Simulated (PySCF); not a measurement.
# F3NbO at other levels of theory, part 2 of 2

PySCF 2.14.0; each run moves one setting of the base script, with the edits that it forces. Earlier steps stand in the parts before.

## 5. Population analysis

Variant 3 changes step after the SCF: mp2 → analyze.

File input.py:

```python
from pyscf import gto, scf

mol = gto.M(
    atom='Nb -0.0259 0 0.0176; O -1.4547 0 0.9911; F -0.0632 1.5792 -1.0602; F -0.0632 -1.5792 -1.0602; F 1.4769 0 1.2003',
    basis='sbkjc',
    ecp={'Nb': 'sbkjc', 'O': 'sbkjc', 'F': 'sbkjc'},
    charge=0,
    spin=0,
    symmetry=True,
    verbose=4,
)
mf = scf.RHF(mol)
mf.level_shift = 0.3
mf.kernel()
mf.mulliken_pop()
mf.dip_moment()
print('orbital energies (hartree):', mf.mo_energy[..., max(0, mol.nelec[1]-3):mol.nelec[0]+3].round(4))
```

Run with:

```bash
$ OMP_NUM_THREADS=1 python input.py
```

The program printed:

```text
[... 48 set-up lines left out, the same as in an earlier log ...]
init E= -132.101229387993
HOMO (A') = 0.0897691765371795  LUMO (A') = 0.285814375300292  gap/eV = 5.33466
cycle= 1 E= -142.805363719466  delta_E= -10.7  |g|= 1.57  |ddm|= 5.89
HOMO (A") = -0.446709534432395  LUMO (A") = -0.0935774328631873  gap/eV = 9.60921
cycle= 2 E= -143.266065681047  delta_E= -0.461  |g|= 1.35  |ddm|= 2.31
HOMO (A') = -0.624980725074137  LUMO (A") = 0.194616599897492  gap/eV = 22.30238
cycle= 3 E= -143.60057207999  delta_E= -0.335  |g|= 0.261  |ddm|= 0.645
HOMO (A') = -0.557549378701819  LUMO (A") = 0.288800929648027  gap/eV = 23.03036
cycle= 4 E= -143.615970562954  delta_E= -0.0154  |g|= 0.0768  |ddm|= 0.179
HOMO (A') = -0.567146621791277  LUMO (A") = 0.286824413946635  gap/eV = 23.23774
cycle= 5 E= -143.617799764896  delta_E= -0.00183  |g|= 0.0173  |ddm|= 0.0637
HOMO (A') = -0.566545289685773  LUMO (A") = 0.281732824541933  gap/eV = 23.08282
cycle= 6 E= -143.617974630581  delta_E= -0.000175  |g|= 0.0066  |ddm|= 0.0267
HOMO (A') = -0.565069906022183  LUMO (A") = 0.281195197773936  gap/eV = 23.02805
cycle= 7 E= -143.618004216708  delta_E= -2.96e-05  |g|= 0.00256  |ddm|= 0.012
HOMO (A') = -0.565239409875407  LUMO (A") = 0.281446132664718  gap/eV = 23.03949
cycle= 8 E= -143.618009690524  delta_E= -5.47e-06  |g|= 0.00114  |ddm|= 0.00509
HOMO (A') = -0.565250825301058  LUMO (A") = 0.281424361077251  gap/eV = 23.03921
cycle= 9 E= -143.618011089085  delta_E= -1.4e-06  |g|= 0.000496  |ddm|= 0.00267
HOMO (A') = -0.565289627879971  LUMO (A") = 0.281439714501969  gap/eV = 23.04068
cycle= 10 E= -143.618011445176  delta_E= -3.56e-07  |g|= 0.000231  |ddm|= 0.00128
HOMO (A') = -0.565301948610367  LUMO (A") = 0.281435353914673  gap/eV = 23.04090
cycle= 11 E= -143.618011542964  delta_E= -9.78e-08  |g|= 0.000102  |ddm|= 0.000777
HOMO (A') = -0.565307987026112  LUMO (A") = 0.281433194598005  gap/eV = 23.04100
cycle= 12 E= -143.618011559939  delta_E= -1.7e-08  |g|= 4.57e-05  |ddm|= 0.000338
HOMO (A') = -0.565307574808938  LUMO (A") = 0.281432574609912  gap/eV = 23.04097
cycle= 13 E= -143.618011562689  delta_E= -2.75e-09  |g|= 1.86e-05  |ddm|= 0.000137
HOMO (A') = -0.565308071810401  LUMO (A") = 0.281432428884399  gap/eV = 23.04098
cycle= 14 E= -143.618011563076  delta_E= -3.86e-10  |g|= 6.49e-06  |ddm|= 4.87e-05
HOMO (A') = -0.565307621664759  LUMO (A") = -0.0185674296782823  gap/eV = 14.87756
Extra cycle  E= -143.618011563113  delta_E= -3.79e-11  |g|= 5.31e-06  |ddm|= 1.21e-05
converged SCF energy = -143.618011563113
 ** Mulliken pop  **
pop of  0 Nb 4s           1.00489
pop of  0 Nb 5s           0.16188
pop of  0 Nb 6s          -0.02591
pop of  0 Nb 7s           0.98367
pop of  0 Nb 4px          1.20885
pop of  0 Nb 4py          1.22418
pop of  0 Nb 4pz          1.21707
pop of  0 Nb 5px          0.07447
pop of  0 Nb 5py          0.08217
pop of  0 Nb 5pz          0.07859
pop of  0 Nb 6px          0.00012
pop of  0 Nb 6py         -0.00351
pop of  0 Nb 6pz         -0.00182
pop of  0 Nb 7px          0.81520
pop of  0 Nb 7py          0.80638
pop of  0 Nb 7pz          0.81047
pop of  0 Nb 4dxy         0.16197
pop of  0 Nb 4dyz         0.18408
pop of  0 Nb 4dz^2        0.15885
pop of  0 Nb 4dxz         0.31923
pop of  0 Nb 4dx2-y2      0.25672
pop of  0 Nb 5dxy         0.24816
pop of  0 Nb 5dyz         0.23759
pop of  0 Nb 5dz^2        0.24431
pop of  0 Nb 5dxz         0.27624
pop of  0 Nb 5dx2-y2      0.25820
pop of  0 Nb 6dxy         0.02555
pop of  0 Nb 6dyz         0.00438
pop of  0 Nb 6dz^2        0.02551
pop of  0 Nb 6dxz         0.00445
pop of  0 Nb 6dx2-y2      0.00440
pop of  1 O 2s            1.44782
pop of  1 O 3s            0.48059
pop of  1 O 2px           1.15339
pop of  1 O 2py           1.12026
pop of  1 O 2pz           1.13562
pop of  1 O 3px           0.31693
pop of  1 O 3py           0.45853
pop of  1 O 3pz           0.39279
pop of  2 F 2s            1.49198
pop of  2 F 3s            0.47908
pop of  2 F 2px           1.41372
pop of  2 F 2py           1.35988
pop of  2 F 2pz           1.37594
pop of  2 F 3px           0.50019
pop of  2 F 3py           0.44988
pop of  2 F 3pz           0.47857
pop of  3 F 2s            1.49198
pop of  3 F 3s            0.47908
pop of  3 F 2px           1.41372
pop of  3 F 2py           1.35988
pop of  3 F 2pz           1.37594
pop of  3 F 3px           0.50019
pop of  3 F 3py           0.44988
pop of  3 F 3pz           0.47857
pop of  4 F 2s            1.49198
pop of  4 F 3s            0.47909
pop of  4 F 2px           1.36330
pop of  4 F 2py           1.39050
pop of  4 F 2pz           1.39572
pop of  4 F 3px           0.45190
pop of  4 F 3py           0.50636
pop of  4 F 3pz           0.47041
 ** Mulliken atomic charges  **
charge of    0Nb =      2.15366
charge of    1O =     -0.50594
charge of    2F =     -0.54923
charge of    3F =     -0.54923
charge of    4F =     -0.54925
Dipole moment(X, Y, Z, Debye):  0.86290,  0.00000, -0.58871
orbital energies (hartree): [-0.5878 -0.5653 -0.5653 -0.0186 -0.0186  0.0363]
```

Wall time 1.9 s (1 thread of Arm Neoverse N1, shared host).

Outcome: E(SCF) = -143.618012 Eh (no change), 14 cycles, μ = 1.04 D.

## 6. Wb97x (RKS)

Variant 4 changes functional: none (Hartree–Fock) → wb97x; SCF type: RHF → RKS; step after the SCF: mp2 → analyze.

File input.py:

```python
from pyscf import gto, dft

mol = gto.M(
    atom='Nb -0.0259 0 0.0176; O -1.4547 0 0.9911; F -0.0632 1.5792 -1.0602; F -0.0632 -1.5792 -1.0602; F 1.4769 0 1.2003',
    basis='sbkjc',
    ecp={'Nb': 'sbkjc', 'O': 'sbkjc', 'F': 'sbkjc'},
    charge=0,
    spin=0,
    symmetry=True,
    verbose=4,
)
mf = dft.RKS(mol, xc='wb97x')
mf.level_shift = 0.3
mf.kernel()
mf.mulliken_pop()
mf.dip_moment()
print('orbital energies (hartree):', mf.mo_energy[..., max(0, mol.nelec[1]-3):mol.nelec[0]+3].round(4))
```

Run with:

```bash
$ OMP_NUM_THREADS=1 python input.py
```

The program printed:

```text
[... 30 set-up lines left out, the same as in an earlier log ...]
******** <class 'pyscf.dft.rks_symm.SymAdaptedRKS'> ********
method = SymAdaptedRKS
[... 12 set-up lines left out, the same as in an earlier log ...]
XC library pyscf.dft.libxc version 7.0.0
    S. Lehtola, C. Steigemann, M. J.T. Oliveira, and M. A.L. Marques.,  SoftwareX 7, 1–5 (2018)
XC functionals = wb97x
    J.-D. Chai and M. Head-Gordon.,  J. Chem. Phys. 128, 084106 (2008)
radial grids:
    Treutler-Ahlrichs [JCP 102, 346 (1995); DOI:10.1063/1.469408] (M4) radial grids
[... 1 set-up line left out, the same as in an earlier log ...]
becke partition: Becke, JCP 88, 2547 (1988); DOI:10.1063/1.454033
pruning grids: <function nwchem_prune>
grids dens level: 3
symmetrized grids: True
atomic radii adjust function: <function treutler_atomic_radii_adjust>
small_rho_cutoff = 0
[... 4 set-up lines left out, the same as in an earlier log ...]
tot grids = 79312
init E= -134.647936549229
HOMO (A') = 0.135102988303543  LUMO (A') = 0.296728460156402  gap/eV = 4.39805
cycle= 1 E= -144.444457197397  delta_E= -9.8  |g|= 1.81  |ddm|= 6.08
HOMO (A') = -0.419706959260133  LUMO (A') = -0.224604340724631  gap/eV = 5.30901
cycle= 2 E= -143.732768612186  delta_E= 0.712  |g|= 3.07  |ddm|= 2.99
HOMO (A') = -0.574051731775734  LUMO (A") = 0.068928626841916  gap/eV = 17.49639
cycle= 3 E= -145.298554677968  delta_E= -1.57  |g|= 0.882  |ddm|= 1.08
HOMO (A') = -0.482371634657289  LUMO (A") = 0.258095394005044  gap/eV = 20.14913
cycle= 4 E= -145.434850955803  delta_E= -0.136  |g|= 0.332  |ddm|= 0.371
HOMO (A') = -0.50356086235606  LUMO (A") = 0.251319377153463  gap/eV = 20.54134
cycle= 5 E= -145.458791155182  delta_E= -0.0239  |g|= 0.0918  |ddm|= 0.156
HOMO (A') = -0.504896587177986  LUMO (A") = 0.246505947480736  gap/eV = 20.44670
cycle= 6 E= -145.461455161761  delta_E= -0.00266  |g|= 0.0205  |ddm|= 0.0725
HOMO (A') = -0.502601780142431  LUMO (A") = 0.244297408446407  gap/eV = 20.32416
cycle= 7 E= -145.461705680922  delta_E= -0.000251  |g|= 0.0104  |ddm|= 0.0269
HOMO (A') = -0.501120286131177  LUMO (A") = 0.242476753720193  gap/eV = 20.23431
cycle= 8 E= -145.461788770827  delta_E= -8.31e-05  |g|= 0.00488  |ddm|= 0.019
HOMO (A') = -0.501744653008976  LUMO (A") = 0.242431085335967  gap/eV = 20.25005
cycle= 9 E= -145.461811675169  delta_E= -2.29e-05  |g|= 0.00228  |ddm|= 0.00886
HOMO (A') = -0.501500229025774  LUMO (A") = 0.242557257015657  gap/eV = 20.24684
cycle= 10 E= -145.461818527856  delta_E= -6.85e-06  |g|= 0.00114  |ddm|= 0.00541
HOMO (A') = -0.501535225946009  LUMO (A") = 0.242570807947919  gap/eV = 20.24816
cycle= 11 E= -145.461819992347  delta_E= -1.46e-06  |g|= 0.000481  |ddm|= 0.00246
HOMO (A') = -0.501517082523134  LUMO (A") = 0.242577870489813  gap/eV = 20.24786
cycle= 12 E= -145.461820271918  delta_E= -2.8e-07  |g|= 0.000217  |ddm|= 0.0011
HOMO (A') = -0.501514974210748  LUMO (A") = 0.242576634391566  gap/eV = 20.24776
cycle= 13 E= -145.461820322619  delta_E= -5.07e-08  |g|= 9.93e-05  |ddm|= 0.000462
HOMO (A') = -0.501514632203386  LUMO (A") = 0.242575548871552  gap/eV = 20.24773
cycle= 14 E= -145.461820332213  delta_E= -9.59e-09  |g|= 4.64e-05  |ddm|= 0.000198
HOMO (A') = -0.501514938016757  LUMO (A") = 0.242575923622274  gap/eV = 20.24774
cycle= 15 E= -145.461820334009  delta_E= -1.8e-09  |g|= 2.07e-05  |ddm|= 8.34e-05
HOMO (A') = -0.501514992733364  LUMO (A") = 0.242576076518182  gap/eV = 20.24775
cycle= 16 E= -145.461820334374  delta_E= -3.64e-10  |g|= 7.37e-06  |ddm|= 3.92e-05
HOMO (A') = -0.501515918128125  LUMO (A") = -0.0574236245954727  gap/eV = 12.08437
Extra cycle  E= -145.461820334393  delta_E= -1.9e-11  |g|= 1.3e-05  |ddm|= 1.69e-05
converged SCF energy = -145.461820334393
 ** Mulliken pop  **
pop of  0 Nb 4s           1.00789
pop of  0 Nb 5s           0.23064
pop of  0 Nb 6s          -0.03269
pop of  0 Nb 7s           0.97554
pop of  0 Nb 4px          1.19668
pop of  0 Nb 4py          1.20666
pop of  0 Nb 4pz          1.20204
pop of  0 Nb 5px          0.12262
pop of  0 Nb 5py          0.12502
pop of  0 Nb 5pz          0.12391
pop of  0 Nb 6px         -0.00149
pop of  0 Nb 6py         -0.00494
pop of  0 Nb 6pz         -0.00334
pop of  0 Nb 7px          0.82278
pop of  0 Nb 7py          0.81837
pop of  0 Nb 7pz          0.82041
pop of  0 Nb 4dxy         0.21736
pop of  0 Nb 4dyz         0.23304
pop of  0 Nb 4dz^2        0.21424
pop of  0 Nb 4dxz         0.35182
pop of  0 Nb 4dx2-y2      0.29685
pop of  0 Nb 5dxy         0.28236
pop of  0 Nb 5dyz         0.25872
pop of  0 Nb 5dz^2        0.27911
pop of  0 Nb 5dxz         0.28710
pop of  0 Nb 5dx2-y2      0.27381
pop of  0 Nb 6dxy         0.05614
pop of  0 Nb 6dyz         0.02265
pop of  0 Nb 6dz^2        0.05607
pop of  0 Nb 6dxz         0.02041
pop of  0 Nb 6dx2-y2      0.02142
pop of  1 O 2s            1.44451
pop of  1 O 3s            0.44989
pop of  1 O 2px           1.16558
pop of  1 O 2py           1.12670
pop of  1 O 2pz           1.14474
pop of  1 O 3px           0.27856
pop of  1 O 3py           0.39134
pop of  1 O 3pz           0.33898
pop of  2 F 2s            1.48659
pop of  2 F 3s            0.46107
pop of  2 F 2px           1.40821
pop of  2 F 2py           1.36276
pop of  2 F 2pz           1.37149
pop of  2 F 3px           0.46226
pop of  2 F 3py           0.40597
pop of  2 F 3pz           0.43448
pop of  3 F 2s            1.48659
pop of  3 F 3s            0.46107
pop of  3 F 2px           1.40821
pop of  3 F 2py           1.36276
pop of  3 F 2pz           1.37149
pop of  3 F 3px           0.46226
pop of  3 F 3py           0.40597
pop of  3 F 3pz           0.43448
pop of  4 F 2s            1.48658
pop of  4 F 3s            0.46108
pop of  4 F 2px           1.36502
pop of  4 F 2py           1.37976
pop of  4 F 2pz           1.39767
pop of  4 F 3px           0.40782
pop of  4 F 3py           0.46255
pop of  4 F 3pz           0.43237
 ** Mulliken atomic charges  **
charge of    0Nb =      1.51879
charge of    1O =     -0.34030
charge of    2F =     -0.39282
charge of    3F =     -0.39282
charge of    4F =     -0.39285
Dipole moment(X, Y, Z, Debye):  0.73956, -0.00000, -0.50460
orbital energies (hartree): [-0.5119 -0.5015 -0.5015 -0.0574 -0.0574 -0.0028]
```

Wall time 15 s (1 thread of Arm Neoverse N1, shared host); peak memory 0.29 GiB.

Result: E(SCF) = -145.461820 Eh, μ = 0.90 D.

## 7. Side by side

This closing draws on all 2 parts.

```
                run  E(SCF) (hartree)  from base (eV)  cycles  gap (eV)  SCF dipole (D)               after the SCF
               base       -143.618012               0      14     14.88            1.04  MP2 correlation -20.771 eV
               ROHF       -143.618012          0.0000      14       n/a            1.04  MP2 correlation -20.771 eV
     polarisability       -143.618012          0.0000      14     14.88            1.04                         n/a
population analysis       -143.618012          0.0000      14     14.88            1.04                         n/a
        wb97x (RKS)       -145.461820  not comparable      16     12.08            0.90                         n/a
```

Wall time on 1 thread of Arm Neoverse N1, shared host, start-up included: base 2.4 s; ROHF 2.8 s; polarisability 2.5 s; population analysis 1.9 s; wb97x (RKS) 15 s.

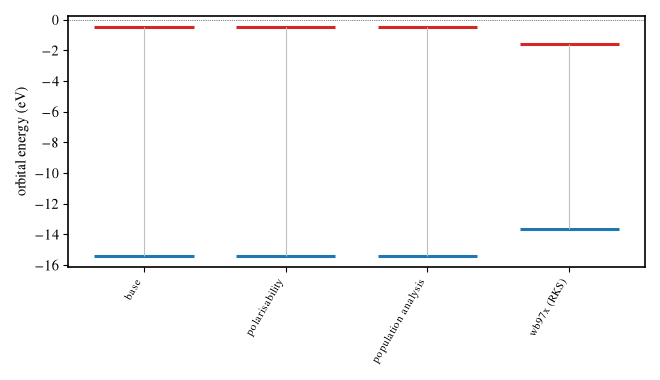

Frontier levels by run: filled blue, empty red.

With ROHF the SCF ends at the base energy. Total energies of different functionals can't be compared with each other; differences within one functional can. The dearest run is “wb97x (RKS)”, at 15 s against 2.4 s.
